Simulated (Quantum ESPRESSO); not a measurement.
# AlN (P6_3mc): zone-centre phonons, part 3 of 3

Aim: the zone-centre modes of AlN (P6_3mc).

Quantum ESPRESSO 7.5; DFT LDA, scalar-relativistic, plane waves, PseudoDojo norm-conserving pseudopotentials.

So far. Step 5 (Zone-centre response): The acoustic modes at Γ come out as far as 1.2 cm⁻¹ from zero, where they should vanish, a small numerical error; the Born charges miss their sum rule by 0.0026 e, which is good. Step 6 (Modes with the sum rule): The rule moves no optical mode by more than 0.1 cm⁻¹. The relaxed cell has a = 3.082, c = 4.933 Å (conventional setting).

The database entry behind the starting cell differs from later determinations by our own check (inner coordinate u about 0.002 short), so it need not match the best structure at ambient conditions.

### Step 7. The LO-TO splitting (1 0 0)

A longitudinal polar mode sets up a macroscopic field that stiffens it; the term hangs on the direction from which q goes to zero.

Input file dynmat.in:

```
 &input
    fildyn='g.dyn',
    asr='crystal',
    fileig='dynmat.eig',
    q(1)=1.0,
    q(2)=0.0,
    q(3)=0.0,
 /
```

Run with:

```bash
dynmat.x -in dynmat.in > dynmat.out
```

What it wrote:

```text
[banner, memory and clock lines left out]
Program DYNMAT v.7.5

     Reading Dynamical Matrix from file g.dyn
     ...Force constants read
     ...epsilon and Z* read
     Acoustic Sum Rule: || Z*(ASR) - Z*(orig)|| =    1.303047E-03
     Acoustic Sum Rule: ||dyn(ASR) - dyn(orig)||=    6.919733E-06

     Polarizability (A^3 units)
     multiply by 0.467386 for Clausius-Mossotti correction
        10.809015   -0.000000    0.000000
         0.000000   10.809015   -0.000000
         0.000000   -0.000000   11.503436

     IR activities are in (D/A)^2/amu units

# mode   [cm-1]    [THz]      IR
    1     -0.00   -0.0000    0.0000
    2     -0.00   -0.0000    0.0000
    3      0.00    0.0000    0.0000
    4    241.57    7.2421    0.0000
    5    241.57    7.2421    0.0000
    6    554.83   16.6334    0.0000
    7    625.38   18.7483   35.6679
    8    672.85   20.1715    0.0000
    9    672.85   20.1715    0.0000
   10    683.53   20.4916   31.4872
   11    735.89   22.0616    0.0000
   12    920.81   27.6051   31.4872

[end of the log left out, with the tail of the file of modes that dynmat.x writes under the same name]
```

Run time: 0.45 s. Hardware: 1 thread of Arm Neoverse V1, shared host.

Numbers from this step:

```
highest mode moved by the LO-TO term : 920.8 cm⁻¹
```

Zone-centre frequencies as printed; negative means imaginary. Modes:

| mode | frequency (cm⁻¹) |
| --- | --- |
| 1 | 0 |
| 2 | 0 |
| 3 | 0 |
| 4 | 241.6 |
| 5 | 241.6 |
| 6 | 554.8 |
| 7 | 625.4 |
| 8 | 672.9 |
| 9 | 672.9 |
| 10 | 683.5 |
| 11 | 735.9 |
| 12 | 920.8 |

The field moves one mode, from 684 to 921 cm⁻¹; the others stay.

### Step 8. Modes along a direction of q (0 0 1)

Input file dynmat.in:

```
 &input
    fildyn='g.dyn',
    asr='crystal',
    fileig='dynmat.eig',
    q(1)=0.0,
    q(2)=0.0,
    q(3)=1.0,
 /
```

Run with:

```bash
dynmat.x -in dynmat.in > dynmat.out
```

What it wrote:

```text
[banner, memory and clock lines left out]
Program DYNMAT v.7.5

     Reading Dynamical Matrix from file g.dyn
     ...Force constants read
     ...epsilon and Z* read
     Acoustic Sum Rule: || Z*(ASR) - Z*(orig)|| =    1.303047E-03
     Acoustic Sum Rule: ||dyn(ASR) - dyn(orig)||=    6.919733E-06

     Polarizability (A^3 units)
     multiply by 0.467386 for Clausius-Mossotti correction
        10.809015   -0.000000    0.000000
         0.000000   10.809015   -0.000000
         0.000000   -0.000000   11.503436

     IR activities are in (D/A)^2/amu units

# mode   [cm-1]    [THz]      IR
    1     -0.00   -0.0000    0.0000
    2     -0.00   -0.0000    0.0000
    3     -0.00   -0.0000    0.0000
    4    241.57    7.2421    0.0000
    5    241.57    7.2421    0.0000
    6    554.83   16.6334    0.0000
    7    672.85   20.1715    0.0000
    8    672.85   20.1715    0.0000
    9    683.53   20.4916   31.4872
   10    683.53   20.4916   31.4872
   11    735.89   22.0616    0.0000
   12    895.54   26.8476   35.6679

[end of the log left out, with the tail of the file of modes that dynmat.x writes under the same name]
```

The job ended after 0.45 s (1 thread).

Read from the output:

| Item | Value |
| --- | --- |
| highest mode moved by the LO-TO term | 895.5 cm⁻¹ |

Zone-centre frequencies as printed; negative means imaginary. Modes:

| mode | frequency (cm⁻¹) |
| --- | --- |
| 1 | 0 |
| 2 | 0 |
| 3 | 0 |
| 4 | 241.6 |
| 5 | 241.6 |
| 6 | 554.8 |
| 7 | 672.9 |
| 8 | 672.9 |
| 9 | 683.5 |
| 10 | 683.5 |
| 11 | 735.9 |
| 12 | 895.5 |

The field moves one mode, from 625 to 896 cm⁻¹; the others stay.

### Step 9. Modes along a direction of q (1 1 1)

Input file dynmat.in:

```
 &input
    fildyn='g.dyn',
    asr='crystal',
    fileig='dynmat.eig',
    q(1)=1.0,
    q(2)=1.0,
    q(3)=1.0,
 /
```

Run with:

```bash
dynmat.x -in dynmat.in > dynmat.out
```

What it wrote:

```text
[banners, grids, parts of the stress and lines that vanish by symmetry left out]
[banner, memory and clock lines left out]
Program DYNMAT v.7.5

     Reading Dynamical Matrix from file g.dyn
     ...Force constants read
     ...epsilon and Z* read
     Acoustic Sum Rule: || Z*(ASR) - Z*(orig)|| =    1.303047E-03
     Acoustic Sum Rule: ||dyn(ASR) - dyn(orig)||=    6.919733E-06

     Polarizability (A^3 units)
     multiply by 0.467386 for Clausius-Mossotti correction
        10.809015   -0.000000    0.000000
         0.000000   10.809015   -0.000000
         0.000000   -0.000000   11.503436

     IR activities are in (D/A)^2/amu units

# mode   [cm-1]    [THz]      IR
    1     -0.00   -0.0000    0.0000
    2      0.00    0.0000    0.0000
[...]
11    735.89   22.0616    0.0000
   12    913.23   27.3779   32.6568

[end of the log left out, with the tail of the file of modes that dynmat.x writes under the same name]
```

Run time: 0.45 s. Hardware: 1 thread.

This step gave:

- highest mode moved by the LO-TO term: 913.2 cm⁻¹

Zone-centre frequencies as printed; negative means imaginary. Modes:

| mode | frequency (cm⁻¹) |
| --- | --- |
| 1 | 0 |
| 2 | 0 |
| 3 | 0 |
| 4 | 241.6 |
| 5 | 241.6 |
| 6 | 554.8 |
| 7 | 644.5 |
| 8 | 672.9 |
| 9 | 672.9 |
| 10 | 683.5 |
| 11 | 735.9 |
| 12 | 913.2 |

The field moves 2 modes; the highest of them now lies at 913 cm⁻¹, where the highest that moved away lay at 684.

### Step 10. Summary of results

```
space group after relaxation                                           : P6_3mc
volume per atom                                                        : 10.1 Å³
gap on the k-mesh                                                      : 4.49 eV
highest optical zone-centre mode (no LO-TO term)                       : 735.9 cm⁻¹
lowest optical zone-centre mode                                        : 241.6 cm⁻¹
highest mode moved by the LO-TO term                                   : 920.8 cm⁻¹
mean high-frequency dielectric constant                                : 4.42
largest Born charge in size (third of the trace)                       : 2.56 e
mean static dielectric constant                                        : 8.38
imaginary optical modes at the zone centre (no q mesh in this session) : none
```

What this shows: At the LDA level the optical modes of AlN (P6_3mc) at the zone centre (no LO-TO term) run from 242 to 736 cm⁻¹. Along the directions run, the highest mode that the macroscopic field moves lies at 921 cm⁻¹. Lattice motion raises the mean dielectric constant from 4.419 to 8.378. The Born charge of N is -2.562 e against a formal charge of -3, somewhat under it. Of the 9 optical modes, 4 are Raman active alone, 2 are silent and 3 are both infrared and Raman active. These are harmonic frequencies at zero temperature: anharmonic shifts and linewidths and thermal expansion are left out.

Calculation against experiment:

| quantity | measured | LDA PseudoDojo norm-conserving, Quantum ESPRESSO |
| --- | --- | --- |
| lattice constant a (Å) | 3.111 | 3.082 (-0.9 %) |
| Raman mode, E2(low), bond-bending E2^1 (cm⁻¹) | 249 | 242 (-3.0 %) |
| Raman mode, A1(TO) (cm⁻¹) | 610 | 625 (+2.5 %) |
| Raman mode, E2(high), E2^2 (cm⁻¹) | 657 | 673 (+2.4 %) |
| Raman mode, E1(TO) (cm⁻¹) | 669 | 684 (+2.2 %) |

Measured values from arxiv:1112.6088 (2011) and arxiv:cond-mat/0301045 (2003).

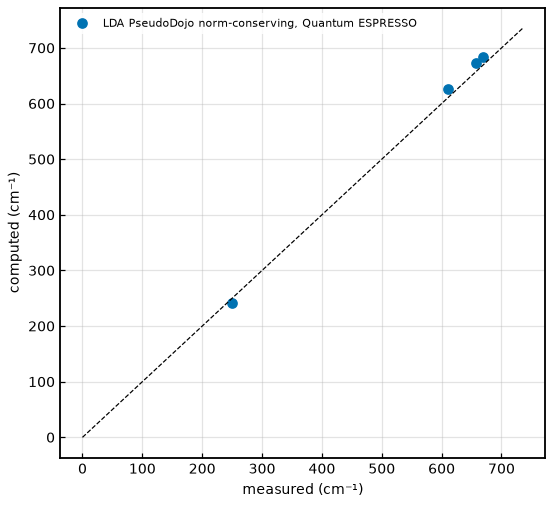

Computed against measured frequencies; the dashed line marks agreement.

Verdict: Measured modes were matched to the nearest mode of that symmetry; at LDA PseudoDojo norm-conserving, Quantum ESPRESSO, 4 of them have a partner, and the computed frequencies miss them by 2.5 % on average (mean signed +1.0 %), which is good agreement. The lattice constant a is off by -0.9 %: fair agreement. The grades are ours: good and fair within 0.7 and 1.5 % for the lattice constant a and 3 and 7 % for the Raman mode. Zero-point motion and thermal expansion (measured at up to 300 K) are not in the computed lattice constants and Raman mode.

[Host names and launcher messages were left out of these logs when they were recorded.]

[Logs are printed without paths, hosts, clocks, repeated set-up lines and the standing remarks that a program may print on its own settings, such as how far it seeks lower states.]

[Hosts, paths, dates, database ids (printed as entryN), source tags and the programs' standing remarks are cut or masked in the printed files.]
